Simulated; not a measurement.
# Band structure of TiS₂

A single layer of TiS₂ with a hexagonal cell, 2.8 Å from its lowest to its highest nuclei, a = 3.413 Å in the plane. These bands were computed with PBE (a plane-wave cutoff of 420 eV and 9 × 9 × 1 k-points). Zero is the top of the valence band.

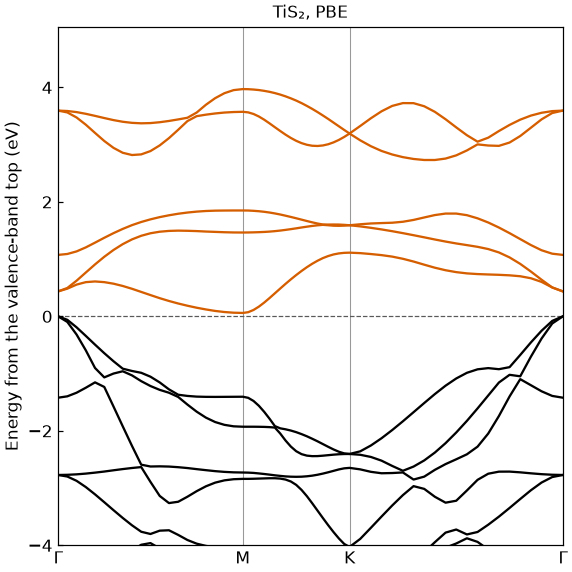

Along this path the valence-band top lies at Γ and the conduction-band bottom at M. That makes an indirect gap of 0.06 eV. Vertical transitions start at 0.43 eV, at Γ.

| point | highest filled (eV) | lowest empty (eV) | difference (eV) |
| --- | --- | --- | --- |
| Γ | 0.00 | 0.43 | 0.43 |
| M | −1.41 | 0.06 | 1.46 |
| K | −2.40 | 1.11 | 3.52 |

Run time: 2.8 s on 4 threads of Arm Neoverse V2, shared host (SCF and bands, PBE, TiS2, 3 atoms, k-mesh 9×9×1, cutoff 420 eV).
